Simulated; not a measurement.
## LiTiTe2 (P-3m1): how robust is the cRPA U?

What does U in LiTiTe2 (P-3m1) depend on besides the window?

Calculated with an electronic-structure code; constrained RPA on LDA, plane waves, PAW.

### Step 1. The structure

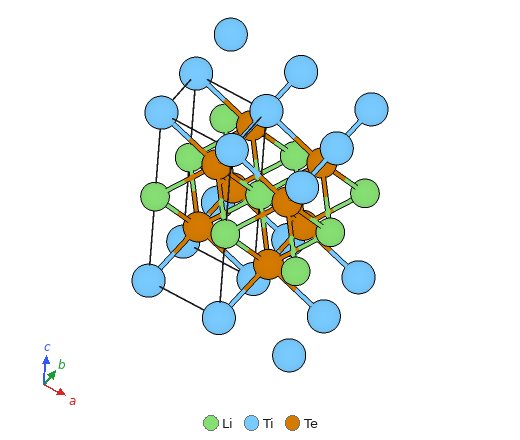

The cell as given, from a free direction (lithium green, titanium blue, tellurium orange). 2×2×1 cells are drawn. Bonds to atoms that aren't drawn are left out. Some periodic images of atoms are drawn too.

The cell and positions are those that the Materials Project relaxed with its own functionals (PBE, PBE+U or r2SCAN), kept fixed. Spin-orbit coupling is left out unless a step names it. The default PAW set here is soft_2. Its files were made with PBE.

### Step 2. Base: Ti t2g, bands v1 to c2, 6×6×4 mesh, medium accuracy

Constrained RPA screens the interaction with every transition except those inside the target bands, which a later many-body model would treat itself.

The input, input.yaml:

```yaml
crystal:
  lattice:
    - [2.82994423, -2.82994426, 1.0e-08]
    - [-2.82994423, 1.0e-08, -2.82994426]
    - [3.97133157, 3.97133151, -3.97133151]
  atoms:
    - { symbol: Li, position: [0.0, 0.0, 0.5] }
    - { symbol: Ti, position: [0.0, 0.0, 0.0] }
    - { symbol: Te, position: [0.33333333, 0.66666667, 0.23863635] }
    - { symbol: Te, position: [0.66666667, 0.33333333, 0.76136365] }
kpoints:
  mp_grid: { grid: [6, 6, 4] }
hamiltonian:
  xc: lda
scf:
  occupations: { method: gaussian, width: 0.08 }
  n_extra_bands: 19
  max_iter: 150
output:
  crpa:
    kmesh: [6, 6, 4]
    target_bands: [v1, c2]
    projections: [{ species: Ti, l: d, shell: 3, orbitals: [dxz, dyz, dxy] }]
  local_orbitals:
    kmesh: [6, 6, 4]
    orbitals: [{ species: Ti, l: d, shell: 3, orbitals: [dxz, dyz, dxy] }]
    window: { bands: [v1, c2] }
    seedname: lo
```

Launch:

```console
$ dft run input.yaml --threads 4 --pin off --max-ram 9216MiB --backend cpu --events-out ev --progress --plain --runs-dir out
```

Numbers of over 12 decimals in the logs are rounded to 6 here.

What it wrote:

```text
scf.n_extra_bands = 19 over 24 filled bands (N_el = 47.0): the run solves 43 bands
Engine: dft, aarch64-unknown-linux-gnu
Pseudopotentials: kind: paw
Pseudopotential: Li, paw, valence charge 3, recommended cutoff 420 eV (normal), Li.paw
Pseudopotential: Ti, paw, valence charge 12, recommended cutoff 420 eV (normal), Ti.paw
Pseudopotential: Te, paw, valence charge 16, recommended cutoff 420 eV (normal), Te.paw
Functional definition: SPW92
  exchange = slater_x
  correlation = pw_c
Crystal: 4 atoms, lattice volume = 95.414 Å³
Basis set: ecut = 420 eV, 1883 PW (Γ)
Bands: 43, of which v1, the nominal top of the filled ones, is band 24 counted from 1 (23 counted from 0)
Symmetry: 12 space group operations
Space group: P-3m1 (ITA 164), of the structure as read, at distance tolerance 4.6e-5 Å
k-points: 24 of 144
Non-local potential: Li, projectors of the file, l = 0: 3, l = 1: 2, l = 2: 1
Non-local potential: Ti, projectors of the file, l = 0: 3, l = 1: 2, l = 2: 3, l = 3: 1
Non-local potential: Te, projectors of the file, l = 0: 2, l = 1: 2, l = 2: 2, l = 3: 2
PAW form: soft (Blöchl's): semilocal exchange-correlation on the pseudo side does not see the compensation charge
PAW frozen core: Ti, regenerated for the run's functional, and the local potential with it (the file was generated under x = pbe(κ = 0.804, μ = 0.219515), c = pbe(β = 0.066725))
PAW frozen core: Te, regenerated for the run's functional, and the local potential with it (the file was generated under x = pbe(κ = 0.804, μ = 0.219515), c = pbe(β = 0.066725))
PAW one-centre angular grid: Li, 110 points (default); XC on 64 Gauss nodes
PAW one-centre angular grid: Ti, 590 points (default); XC on 64 Gauss nodes
PAW one-centre angular grid: Te, 590 points (default); XC on 64 Gauss nodes
Initial density: superposition of atomic densities (neutral atoms: chi_scale 0, normalization atom), corrected by the library's trained network
Initial wavefunctions: pseudopotential atomic-orbital guess
Functional: x = slater, c = lda
SCF iter   1: F=—  HF=-16309.654787 eV  |F-HF|=—  |Δ(HF+E_count)|=         —  Δρ=5.38e-3  dr2=1.10e-2  ethr=1.77e-3  ⟨swp⟩=6.0  Hψ=5040  notcnv=0  defer=168
preconditioner: auto → Kerker (q_TF=auto, 2.425 Å⁻¹)  [metal: Δε(μ)=0.010 eV  Ē_g=11.857 eV  σ=0.080 eV  W_gap=0.07  n_scr=22 (ndim 8)  ℏωp=15.7 eV  f_vac=0.001  D(μ)=5.88/eV (n_scr^D=66)]
SCF iter   2: F=—  HF=-16309.648471 eV  |F-HF|=—  |Δ(HF+E_count)|=   6.32e-3  Δρ=2.77e-3  dr2=3.33e-3  ethr=2.34e-5  ⟨swp⟩=2.4  Hψ=1818  notcnv=0  defer=199
SCF iter   3: F=—  HF=-16309.647199 eV  |F-HF|=—  |Δ(HF+E_count)|=   1.27e-3  Δρ=4.99e-4  dr2=2.75e-4  ethr=7.08e-6  ⟨swp⟩=2.2  Hψ=1252  notcnv=0  defer=199
[...]
SCF 1 converged in 7 iterations: F = -16309.647151 eV  dr2 = 2.69e-8
[...]
NSCF: frozen V_eff on 27 k-points
NSCF: frozen V_eff on 24 k-points
[...]
cRPA screening: q 1/144
cRPA screening: q 2/144
cRPA screening: q 4/144 (q-point 3)
cRPA screening: q 5/144
cRPA screening: q 11/144 (q-point 6)
cRPA screening: q 17/144 (q-point 7)
cRPA screening: q 23/144 (q-point 8)
cRPA screening: q 29/144 (q-point 9)
cRPA screening: q 35/144 (q-point 10)
cRPA screening: q 41/144 (q-point 11)
cRPA screening: q 47/144 (q-point 12)
[...]
cRPA screening: q 125/144 (q-point 36)
cRPA screening: q 137/144 (q-point 57)
cRPA screening: q 139/144 (q-point 58)
cRPA screening: q 143/144 (q-point 59)
SCF converged after 7 iterations
Free energy (F): -16309.647151 eV
Harris-Foulkes:  -16309.647151 eV  (|F-HF|=1.78e-8)
Internal energy: -16309.628171 eV  (E = F + TS)
E sigma→0 (E₀):  -16309.637661 eV
Entropy (-TS):   -0.018981 eV (-4.745 meV/atom)
Fermi energy:    9.121270 eV
--- Per-component energies (eV) ---
  E_band       = -795.199419
  E_kinetic    = 656.324731
  E_local      = -3867.862868  (includes V_loc(G=0)·N_el)
  E_nonlocal   = -628.821233
  E_hartree    = 2170.337908
  E_xc         = -354.989056
  E_vxc        = -345.300188  (∫ρ·V_xc dr)
  E_paw        = -10038.836784  (= ΣΔE_a)
  E_vpaw       = -950.212403  (= ΣTr[D̂ρ^β])
  E_aug_tail   = -0.000203  (compensation charges beyond the density's cutoff)
  E_ewald      = -4247.463938
  E_core_change = 1.683273  (= ΣΔE_core)
  E_smearing   = -0.018981  (= −TS)
  E_closure    = -0.000000  (closes the sum)
  Σ components = -16309.647151   (vs F -16309.647151, Δ=0.00e0)
--- Band table (eV; the first three rows and the last of 24) ---
  k-point 0: bands = [... 20 lower, 8.3755, 8.8497, 8.8497, 9.1450, 9.1450, 9.2003, 11.3601, 11.3601, ... 15 higher]
  k-point 1: bands = [... 20 lower, 7.2901, 8.8017, 8.8017, 9.1365, 9.1365, 9.5076, 11.4387, 11.4387, ... 15 higher]
  k-point 2: bands = [... 20 lower, 6.8220, 8.7581, 8.7581, 9.1232, 9.1232, 9.5859, 11.5235, 11.5235, ... 15 higher]
  k-point 23: bands = [... 20 lower, 5.5922, 6.8292, 6.8292, 9.4701, 9.5925, 9.5925, 11.1818, 11.1818, ... 15 higher]
--- cRPA (band scheme, projected local orbitals): target bands 24..26 (1-based), 3 Wannier function(s), 6×6×4 mesh, 52 bands' worth read of 57 solved, ecut_chi 136.0 eV, v(q+G=0) probe_charge, pair densities all_electron ---
  bands read: the sum over 52 bands ends inside a degenerate multiplet in 1 slot, whose members it reads at an even weight; the widest, k=0: bands 52 to 53 (counted from 1) at 1/2 each
  χ-basis size per q: N_G = 336..360
  window electrons = 1.0000, filled by tetrahedron_uncorrected; constrained ε̄⁻¹(q = 0, 0) head = 0.038688; min gauge Gram eig = 0.6474
  Kanamori averages over each shell's own Wannier functions (sites counted from 0, functions from 1):
    Site 1, 3D, 3 of 5 d orbitals (Wannier functions 1, 2, 3; wannier90's mr 2, 3, 5):
      screened: U = 1.5112 eV, U' = 0.9138 eV, J = 0.2887 eV
      screened, to within: U = 2.5e-3 eV, U' = 2.5e-3 eV, J = 5.5e-4 eV
      bare: V = 12.2081 eV, V' = 11.3480 eV, J = 0.4094 eV
  Hermiticity witness max|P − P†| over intra, direct and exchange elements: 7.11e-15 eV (screened), 5.45e-25 eV (bare)
  Reality witness max|Im| over intra, direct and exchange elements: 9.18e-22 eV (screened), 1.53e-19 eV (bare)
```

The job ended after 4.2 min (4 threads of Arm Neoverse V1, shared host; peak memory 0.86 GiB; 17 min of CPU time).

The column dr2 measures how far the density is from self-consistency, as an energy; F and HF (Harris–Foulkes) agree once it is small.

This step gave:

```yaml
u: 1.511 eV
u_prime_inter_orbital: 0.9138 eV
j: 0.2887 eV
bare_v: 12.21 eV
bare_j: 0.4094 eV
stated_bound_on_u: 0.002426 eV
u_over_bare_v: 0.1238
electrons_in_the_window: 1.000
head_of_the_constrained_inverse_dielectric_matrix: 0.03869
least_eigenvalue_of_the_projection_s_overlap: 0.6474
target_functions: 3
bands_in_the_sums: 52
r_m_s_miss_of_the_model_bands: 0.03322 eV
width_of_the_target_bands: 1.594 eV
weight_of_the_projected_orbitals_in_the_window: 0.8724
```

On the Ti t2g shell, screening brings the on-site interaction from 12.2 eV down to U = 1.51 eV.

### Step 3. Changed: 6×6×2 mesh

input.yaml, the sections that differ from step 2:

```yaml
output:
  crpa:
    kmesh: [6, 6, 2]
    target_bands: [v1, c2]
    projections: [{ species: Ti, l: d, shell: 3, orbitals: [dxz, dyz, dxy] }]
# crystal, kpoints, hamiltonian, scf: as in step 2
```

What it wrote:

```text
[...]
Crystal: 4 atoms, lattice volume = 95.414 Å³
Basis set: ecut = 420 eV, 1883 PW (Γ)
Bands: 43, of which v1, the nominal top of the filled ones, is band 24 counted from 1 (23 counted from 0)
[... 1 set-up line as in the run before ...]
[...]
k-points: 24 of 144
[...]
SCF iter   1: F=—  HF=-16309.654787 eV  |F-HF|=—  |Δ(HF+E_count)|=         —  Δρ=5.38e-3  dr2=1.10e-2  ethr=1.77e-3  ⟨swp⟩=6.0  Hψ=5040  notcnv=0  defer=168
[...]
SCF iter   7: F=-16309.647151 eV  HF=-16309.647151 eV  |F-HF|=1.78e-8  |Δ(HF+E_count)|=   4.31e-8  Δρ=2.90e-6  dr2=2.69e-8  ethr=2.13e-10  ⟨swp⟩=11.2  Hψ=5356  notcnv=0
SCF 1 converged in 7 iterations: F = -16309.647151 eV  dr2 = 2.69e-8
[...]
NSCF: frozen V_eff on 14 k-points
[...]
cRPA screening: q 1/72
cRPA screening: q 2/72
cRPA screening: q 3/72
cRPA screening: q 9/72 (q-point 4)
cRPA screening: q 15/72 (q-point 5)
[...]
SCF converged after 7 iterations
Free energy (F): -16309.647151 eV
[...]
Internal energy: -16309.628171 eV  (E = F + TS)
E sigma→0 (E₀):  -16309.637661 eV
Entropy (-TS):   -0.018981 eV (-4.745 meV/atom)
Fermi energy:    9.121270 eV
[...]
--- Band table (eV; the first three rows and the last of 24) ---
  k-point 0: bands = [... 20 lower, 8.3755, 8.8497, 8.8497, 9.1450, 9.1450, 9.2003, 11.3601, 11.3601, ... 15 higher]
  k-point 1: bands = [... 20 lower, 7.2901, 8.8017, 8.8017, 9.1365, 9.1365, 9.5076, 11.4387, 11.4387, ... 15 higher]
  k-point 2: bands = [... 20 lower, 6.8220, 8.7581, 8.7581, 9.1232, 9.1232, 9.5859, 11.5235, 11.5235, ... 15 higher]
  k-point 23: bands = [... 20 lower, 5.5922, 6.8292, 6.8292, 9.4701, 9.5925, 9.5925, 11.1818, 11.1818, ... 15 higher]
[...]
χ-basis size per q: N_G = 336..360
[...]
Site 1, 3D, 3 of 5 d orbitals (Wannier functions 1, 2, 3; wannier90's mr 2, 3, 5):
      screened: U = 1.5211 eV, U' = 0.9233 eV, J = 0.2888 eV
      screened, to within: U = 2.4e-3 eV, U' = 2.4e-3 eV, J = 5.5e-4 eV
      bare: V = 12.2192 eV, V' = 11.3598 eV, J = 0.4090 eV
[...]
```

Elapsed: 84 s, on 4 threads; peak memory 0.69 GiB; 5.4 min of CPU time.

This step gave:

```
U                                                 : 1.521 eV
U prime (inter-orbital)                           : 0.9233 eV
J                                                 : 0.2888 eV
bare V                                            : 12.22 eV
bare J                                            : 0.4090 eV
stated bound on U                                 : 0.002388 eV
U over bare V                                     : 0.1245
electrons in the window                           : 1.000
head of the constrained inverse dielectric matrix : 0.03770
least eigenvalue of the projection's overlap      : 0.6474
target functions                                  : 3
bands in the sums                                 : 52
width of the target bands                         : 1.594 eV
weight of the projected orbitals in the window    : 0.8724
```

On the Ti t2g shell, screening brings the on-site interaction from 12.2 eV down to U = 1.52 eV.

### Step 4. Changed: 3×3×2 mesh

input.yaml, as its differences from that of step 3:

```diff
@@ -20,3 +20,3 @@
   crpa:
-    kmesh: [6, 6, 2]
+    kmesh: [3, 3, 2]
     target_bands: [v1, c2]
```

What it wrote:

```text
[...]
Crystal: 4 atoms, lattice volume = 95.414 Å³
Basis set: ecut = 420 eV, 1883 PW (Γ)
Bands: 43, of which v1, the nominal top of the filled ones, is band 24 counted from 1 (23 counted from 0)
[... 1 set-up line as in the run before ...]
[...]
k-points: 24 of 144
[...]
k-point 23: bands = [... 20 lower, 5.5922, 6.8292, 6.8292, 9.4701, 9.5925, 9.5925, 11.1818, 11.1818, ... 15 higher]
[...]
χ-basis size per q: N_G = 336..360
[...]
Site 1, 3D, 3 of 5 d orbitals (Wannier functions 1, 2, 3; wannier90's mr 2, 3, 5):
      screened: U = 1.4745 eV, U' = 0.8588 eV, J = 0.2986 eV
      screened, to within: U = 2.7e-3 eV, U' = 2.7e-3 eV, J = 5.8e-4 eV
      bare: V = 12.5658 eV, V' = 11.6907 eV, J = 0.4183 eV
[...]
[key lines of the parts left out:]
SCF converged after 7 iterations
Free energy (F): -16309.647151 eV
Fermi energy:    9.121270 eV
```

Elapsed: 15 s, on 4 threads; peak memory 0.57 GiB.

This step gave:

```
U                                                 : 1.475 eV
U prime (inter-orbital)                           : 0.8588 eV
J                                                 : 0.2986 eV
bare V                                            : 12.57 eV
bare J                                            : 0.4183 eV
stated bound on U                                 : 0.002639 eV
U over bare V                                     : 0.1173
electrons in the window                           : 1.000
head of the constrained inverse dielectric matrix : 0.01864
least eigenvalue of the projection's overlap      : 0.6792
target functions                                  : 3
bands in the sums                                 : 52
width of the target bands                         : 1.594 eV
weight of the projected orbitals in the window    : 0.8724
```

On the Ti t2g shell, screening brings the on-site interaction from 12.6 eV down to U = 1.47 eV.

### Step 5. Changed: accuracy high

input.yaml, as its differences from that of step 4:

```diff
@@ -20,4 +20,5 @@
   crpa:
-    kmesh: [3, 3, 2]
+    kmesh: [6, 6, 4]
     target_bands: [v1, c2]
     projections: [{ species: Ti, l: d, shell: 3, orbitals: [dxz, dyz, dxy] }]
+    accuracy: high
```

What it wrote:

```text
[...]
Crystal: 4 atoms, lattice volume = 95.414 Å³
Basis set: ecut = 420 eV, 1883 PW (Γ)
Bands: 43, of which v1, the nominal top of the filled ones, is band 24 counted from 1 (23 counted from 0)
[... 1 set-up line as in the run before ...]
[...]
k-points: 24 of 144
[...]
k-point 23: bands = [... 20 lower, 5.5922, 6.8292, 6.8292, 9.4701, 9.5925, 9.5925, 11.1818, 11.1818, ... 15 higher]
[...]
χ-basis size per q: N_G = 336..360
[...]
Site 1, 3D, 3 of 5 d orbitals (Wannier functions 1, 2, 3; wannier90's mr 2, 3, 5):
      screened: U = 1.5115 eV, U' = 0.9140 eV, J = 0.2888 eV
      screened, to within: U = 1.8e-4 eV, U' = 1.8e-4 eV, J = 4.9e-5 eV
      bare: V = 12.2081 eV, V' = 11.3480 eV, J = 0.4094 eV
[...]
[key lines of the parts left out:]
SCF converged after 7 iterations
Free energy (F): -16309.647151 eV
Fermi energy:    9.121270 eV
```

Run time: 8.1 min. Hardware: 4 threads; peak memory 0.93 GiB; 32 min of CPU time.

Numbers from this step:

```yaml
u: 1.512 eV
u_prime_inter_orbital: 0.9140 eV
j: 0.2888 eV
bare_v: 12.21 eV
bare_j: 0.4094 eV
stated_bound_on_u: 1.75e-4 eV
u_over_bare_v: 0.1238
electrons_in_the_window: 1.000
head_of_the_constrained_inverse_dielectric_matrix: 0.03869
least_eigenvalue_of_the_projection_s_overlap: 0.6474
target_functions: 3
bands_in_the_sums: 52
width_of_the_target_bands: 1.594 eV
weight_of_the_projected_orbitals_in_the_window: 0.8724
```

On the Ti t2g shell, screening brings the on-site interaction from 12.2 eV down to U = 1.51 eV.

### Step 6. Changed: sums over states on smooth products

input.yaml, as its differences from that of step 5:

```diff
@@ -23,2 +23,5 @@
     projections: [{ species: Ti, l: d, shell: 3, orbitals: [dxz, dyz, dxy] }]
-    accuracy: high
+    accuracy: sum_over_states
+    pair_densities: pseudo
+    n_empty_bands: 48
+    ecut_chi: 136
```

What it wrote:

```text
[...]
Crystal: 4 atoms, lattice volume = 95.414 Å³
Basis set: ecut = 420 eV, 1883 PW (Γ)
Bands: 43, of which v1, the nominal top of the filled ones, is band 24 counted from 1 (23 counted from 0)
[... 1 set-up line as in the run before ...]
[...]
k-points: 24 of 144
[...]
χ-basis size per q: N_G = 336..360
[...]
U and J over all bands: no bound (output.crpa.accuracy: sum_over_states); those below are of the sums over the bands read on the sphere of ecut_chi alone
[...]
Site 1, 3D, 3 of 5 d orbitals (Wannier functions 1, 2, 3; wannier90's mr 2, 3, 5):
      screened: U = 1.5983 eV, U' = 0.8813 eV, J = 0.3467 eV
      bare: V = 12.2081 eV, V' = 11.3480 eV, J = 0.4094 eV
[...]
[key lines of the parts left out:]
SCF converged after 7 iterations
Free energy (F): -16309.647151 eV
Fermi energy:    9.121270 eV
```

Run time: 48 s. Hardware: 4 threads; peak memory 0.74 GiB.

This variant gives U = 1.60 eV against 1.51 eV. It is a finite sum over empty states with no bound on its error and stays out of the table below.

### Step 7. Changed: spin-orbit coupling, which the program doesn't serve

This step: constrained RPA on LDA with spin-orbit coupling, plane waves, PAW.

input.yaml, as its differences from that of step 6:

```diff
@@ -18,2 +18,5 @@
   max_iter: 150
+magnetization:
+  noncollinear: true
+  spin_orbit: true
 output:
@@ -23,5 +26 @@
     projections: [{ species: Ti, l: d, shell: 3, orbitals: [dxz, dyz, dxy] }]
-    accuracy: sum_over_states
-    pair_densities: pseudo
-    n_empty_bands: 48
-    ecut_chi: 136
```

What it wrote:

```text
Error: output.crpa with magnetization.noncollinear: true — the cRPA pipeline runs scalar-band solve channels only (unpolarised or collinear) — spinor oscillator elements are not implemented; use a collinear or unpolarised deck, or drop the output.crpa: request
```

The job ended after 0.03 s (4 threads; peak memory 0.033 GiB).

The input was rejected at the start.

The program's message: “Error: output.crpa with magnetization.noncollinear: true — the cRPA pipeline runs scalar-band solve channels only (unpolarised or collinear) — spinor oscillator elements are not implemented; use a col …”

The fault put into this input: spin-orbit coupling, which the program doesn't serve.

### Step 8. Side by side

Times are wall times on 4 threads of Arm Neoverse V1, shared host, good to a factor of about two.

```tsv
run	bare V (eV)	U (eV)	J (eV)	bound on U (eV)	width (eV)	time
target window	12.21	1.511	0.289	0.0024	1.59	4.2 min
6×6×2 mesh	12.22	1.521	0.289	0.0024	1.59	84 s
3×3×2 mesh	12.57	1.475	0.299	0.0026	1.59	15 s
accuracy high	12.21	1.512	0.289	0.0002	1.59	8.1 min
```

### Step 9. What came out

```
target window : U 1.51 eV, J 0.29 eV
6×6×2 mesh    : U 1.52 eV, J 0.29 eV
3×3×2 mesh    : U 1.47 eV, J 0.30 eV
accuracy high : U 1.51 eV, J 0.29 eV
```

In words: 6×6×2 mesh moves U by +0.01 eV at 0.33 times the time. 3×3×2 mesh moves U by −0.04 eV at 0.058 times the time. Accuracy high moves U by +0.0003 eV (within the solver's bounds, for the mean over orbitals). The printed bound covers the solver alone, not the mesh, and no denser mesh than the base was run. The parent state is non-magnetic and the interaction static (zero frequency); U depends on the window and the orbitals, so it belongs to this model alone.

[Paths, hosts, dates, memory and timing lines, banners, echoed tables and standing remarks are left out of the program output.]

[Logs are printed without paths, hosts, clocks, repeated set-up lines and the standing remarks that a program may print on its own settings, such as how far it seeks lower states.]

[Runs of the session that timed out or met a known fault of the program may be left out.]

[Hosts, paths, dates, database ids (printed as entryN), source tags and the programs' standing remarks are cut or masked in the printed files.]
